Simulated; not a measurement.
# C₃H₆F radical: a spread of methods and bases, part 2 of 2

Gaussian basis; the settings change from run to run. The steps go on from the part before.

## (9) SPW92/cc-pVTZ-DK

Options: high accuracy.

Contents of in.yaml:

```yaml
crystal:
  periodic: [false, false, false]
  atoms:
    - {symbol: C, position_ang: [-0.923357, 1.041004, -0.044295]}
    - {symbol: C, position_ang: [0.148453, 0.156998, -0.555894]}
    - {symbol: C, position_ang: [0.664984, -0.824594, 0.470637]}
    - {symbol: F, position_ang: [-0.355852, -1.666918, 0.880290]}
    - {symbol: H, position_ang: [-1.111787, 2.004082, -0.499891]}
    - {symbol: H, position_ang: [-1.631672, 0.670426, 0.685340]}
    - {symbol: H, position_ang: [0.998015, 0.745834, -0.921223]}
    - {symbol: H, position_ang: [-0.206204, -0.421211, -1.425015]}
    - {symbol: H, position_ang: [1.460582, -1.449217, 0.053795]}
    - {symbol: H, position_ang: [1.039838, -0.307703, 1.359357]}
basis:
  gaussian: {orbitals: cc-pVTZ-DK}
magnetization: {spin_polarized: true, initial_magnetization: 1}
hamiltonian: {xc: {name: SPW92}}
accuracy: high
output: {forces: true}
```

Launch:

```sh
$ dft run in.yaml --threads 4 --pin off --events-out ev --progress --plain --max-ram 10444MiB
```

Standard output:

```text
Functional definition: SPW92
  name "SPW92"
  cite "Dirac, Proc. Camb. Phil. Soc. 26, 376 (1930) doi:10.1017/S0305004100016108"
  cite "Slater, Phys. Rev. 81, 385 (1951) doi:10.1103/PhysRev.81.385"
  cite "Perdew & Wang, Phys. Rev. B 45, 13244 (1992) doi:10.1103/PhysRevB.45.13244"
  exchange = slater_x
  correlation = pw_c
3669 factors; integrals over basis functions are off by at most 3.2e-9 eV
mean field evaluation 1: about -5871.6908 eV, gradient 4.6e1 eV
mean field evaluation 2: about -5858.5163 eV, gradient 6.7e1 eV
mean field evaluation 4: about -5881.5916 eV, gradient 4.1e0 eV
mean field evaluation 8: about -5881.6340 eV, gradient 2.3e-1 eV
mean field evaluation 16: about -5881.6342 eV, gradient 2.6e-5 eV
mean field -5881.63422474 eV, -216.1460710444 hartree, gradient 2.4e-8 eV, S^2 0.752248; 0 other end points of the search recorded, 0 dependent functions left out
the calculation of the forces begins
reference -5881.63422808 eV, -216.1460711671 hartree; 17, 16 occupied and 187, 188 virtual orbitals, 3669 factors
Total energy: -5881.63422808 eV, -216.1460711671 hartree
Relativity: scalar
Atom 0 at    -0.923357     1.041004    -0.044295 Å, force     0.567757    -0.446274    -0.253072 eV/Å
Atom 1 at     0.148453     0.156998    -0.555894 Å, force    -0.337982     0.176499     0.746787 eV/Å
Atom 2 at     0.664984    -0.824594     0.470637 Å, force    -0.544330     0.022212    -0.241557 eV/Å
Atom 3 at    -0.355852    -1.666918     0.880290 Å, force     0.040312     0.135938    -0.067790 eV/Å
Atom 4 at    -1.111787     2.004082    -0.499891 Å, force    -0.041247     0.289562    -0.133482 eV/Å
Atom 5 at    -1.631672     0.670426     0.685340 Å, force    -0.189254    -0.166700     0.244817 eV/Å
Atom 6 at     0.998015     0.745834    -0.921223 Å, force     0.227496     0.154439    -0.139978 eV/Å
Atom 7 at    -0.206204    -0.421211    -1.425015 Å, force    -0.087828    -0.199236    -0.255245 eV/Å
Atom 8 at     1.460582    -1.449217     0.053795 Å, force     0.256107    -0.172985    -0.149616 eV/Å
Atom 9 at     1.039838    -0.307703     1.359357 Å, force     0.108969     0.206546     0.249135 eV/Å
Dipole moment:     0.252863     0.187221    -0.176923 e Å
```

It took 9 s on 4 threads of Arm Neoverse V2, shared host; peak memory 1.1 GiB.

Largest force 0.838 eV/Å, dipole 1.73 D, ⟨S²⟩ 0.752.

## (10) wB97X/pcseg-2

Options: multiplicity 4, high accuracy, the search for lower states set to light.

Changes to in.yaml since step 9:

```diff
@@ -14,6 +14,7 @@
 basis:
-  gaussian: {orbitals: cc-pVTZ-DK}
-magnetization: {spin_polarized: true, initial_magnetization: 1}
-hamiltonian: {xc: {name: SPW92}}
+  gaussian: {orbitals: pcseg-2}
+magnetization: {spin_polarized: true, initial_magnetization: 3}
+hamiltonian: {xc: {name: wB97X}}
 accuracy: high
+scf: {lower_state_search: light}
 output: {forces: true}
```

The command is unchanged.

Standard output:

```text
Functional definition: wB97X
  name "wB97X"
  cite "Chai & Head-Gordon, J. Chem. Phys. 128, 084106 (2008) doi:10.1063/1.2834918"
  cite "Becke, J. Chem. Phys. 107, 8554 (1997) doi:10.1063/1.475007"
  parameter omega = 0.3/bohr
  parameter cx = 0.157706
  parameter cx1 = 0.726479
  parameter cx2 = 1.04760
  parameter cx3 = -5.70635
  parameter cx4 = 13.2794
  parameter css1 = -4.33879
  parameter css2 = 18.2308
  parameter css3 = -31.7430
  parameter css4 = 17.2901
  parameter cos1 = 2.37031
  parameter cos2 = -11.3995
  parameter cos3 = 6.58405
  parameter cos4 = -3.78132
  # The coefficients of nought are those of the uniform gas.
  exchange = spin_sum(e_x_unif_sr(omega)*poly(b97_u_x, 1 - cx, cx1, cx2, cx3, cx4)) + cx*exact_x_sr(omega)
      + exact_x_lr(omega)
  correlation = spin_sum(e_c_pw_same_spin*poly(b97_u_same, 1, css1, css2, css3, css4))
      + integral(e_c_pw_opposite_spin*poly(b97_u_opposite, 1, cos1, cos2, cos3, cos4))
3777 factors; integrals over basis functions are off by at most 4.1e-9 eV
415 factors; integrals over basis functions are off by at most 2.4e-9 eV
mean field evaluation 1: about -5911.3324 eV, gradient 2.7e1 eV
mean field evaluation 2: about -5913.3267 eV, gradient 1.9e1 eV
mean field evaluation 4: about -5915.0644 eV, gradient 9.2e-1 eV
mean field evaluation 8: about -5915.2353 eV, gradient 4.0e-1 eV
mean field evaluation 16: about -5915.2828 eV, gradient 2.5e-1 eV
mean field evaluation 32: about -5915.3979 eV, gradient 8.6e-8 eV
mean field evaluation 64: about -5914.6220 eV, gradient 4.5e0 eV
mean field -5915.39791970 eV, -217.3868639483 hartree, gradient 8.2e-8 eV, S^2 3.759094; 6 other end points of the search recorded, 0 dependent functions left out
the calculation of the forces begins
reference -5915.39791994 eV, -217.3868639572 hartree; 18, 15 occupied and 186, 189 virtual orbitals, 3777 factors
Total energy: -5915.39791994 eV, -217.3868639572 hartree
Atom 0 at    -0.923357     1.041004    -0.044295 Å, force    -0.998110    -0.202835     0.873887 eV/Å
Atom 1 at     0.148453     0.156998    -0.555894 Å, force     1.133944    -1.190244    -0.610324 eV/Å
Atom 2 at     0.664984    -0.824594     0.470637 Å, force    -7.202459     3.586463     1.575457 eV/Å
Atom 3 at    -0.355852    -1.666918     0.880290 Å, force     2.036906     0.653716    -0.504107 eV/Å
Atom 4 at    -1.111787     2.004082    -0.499891 Å, force     0.281940    -0.057163    -0.252110 eV/Å
Atom 5 at    -1.631672     0.670426     0.685340 Å, force     0.060252     0.099300    -0.041812 eV/Å
Atom 6 at     0.998015     0.745834    -0.921223 Å, force     0.486139    -0.157933    -0.067888 eV/Å
Atom 7 at    -0.206204    -0.421211    -1.425015 Å, force    -0.095354     0.212160    -0.210518 eV/Å
Atom 8 at     1.460582    -1.449217     0.053795 Å, force     3.120342    -2.365975    -1.635561 eV/Å
Atom 9 at     1.039838    -0.307703     1.359357 Å, force     1.176400    -0.577488     0.872975 eV/Å
Dipole moment:    -0.778181     0.696602     0.185657 e Å
```

It took 2 min on 4 threads of Arm Neoverse V2, shared host; peak memory 2 GiB.

Largest force 8.199 eV/Å, dipole 5.10 D, ⟨S²⟩ 3.759.

## (11) All runs side by side

```tsv
level	charge	multiplicity	geometry	functions	energy (eV)	time
SPW92/aug-pcseg-2	0	2	shaken	322	-5869.797	28 s
wPBEh/def2-SVPD	0	2	relaxed, point charge	131	-5914.312	1.6 s
BHLYP/def2-TZVPP	0	2	relaxed	208	-5923.549	1.4 s
CCSD/def2-SVPD	0	2	relaxed	131	-5904.858	32 s
wB97/def2-TZVPD	0	2	relaxed	205	-5925.373	7.5 s
wB97X-V/def2-mTZVP	0	2	relaxed	94	-5924.086	3.2 s
wB97X-V/cc-pVDZ	-1	1	scaled	86	-5919.165	3.1 s
SPW92/cc-pVTZ-DK	0	2	relaxed	204	-5881.634	9 s
wB97X/pcseg-2	0	4	relaxed	204	-5915.398	2 min
```

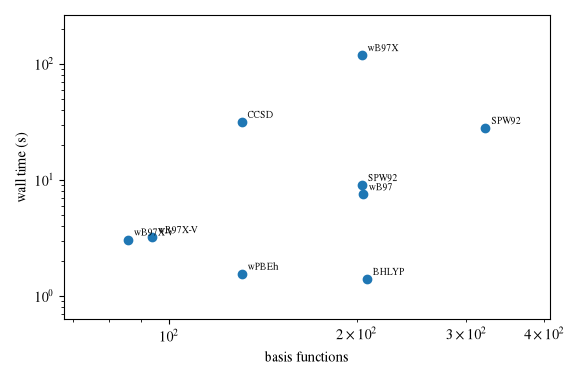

Wall time against the number of basis functions (shared host).

## (12) Outcome

What follows sums up all 2 parts.

| quantity | value |
| --- | --- |
| runs | 9 |
| quickest | BHLYP/def2-TZVPP, 1.4 s |
| slowest | wB97X/pcseg-2, 2 min |
| spread of total energies, same state and geometry | 43.7 eV |
| dipole, same state and geometry | 1.73 to 1.89 D |

**Reading.** wB97X/pcseg-2 took 85 times as long as BHLYP/def2-TZVPP. The jobs differ in tasks and options as well as level. The totals spread over 44 eV; they can't be compared across methods or bases. At the PBE0-D4/def2-TZVP geometry and in the same state, runs without warnings or point charges leave forces up to 0.84 eV/Å (SPW92/cc-pVTZ-DK), against 34.5 eV/Å where the atoms were moved.
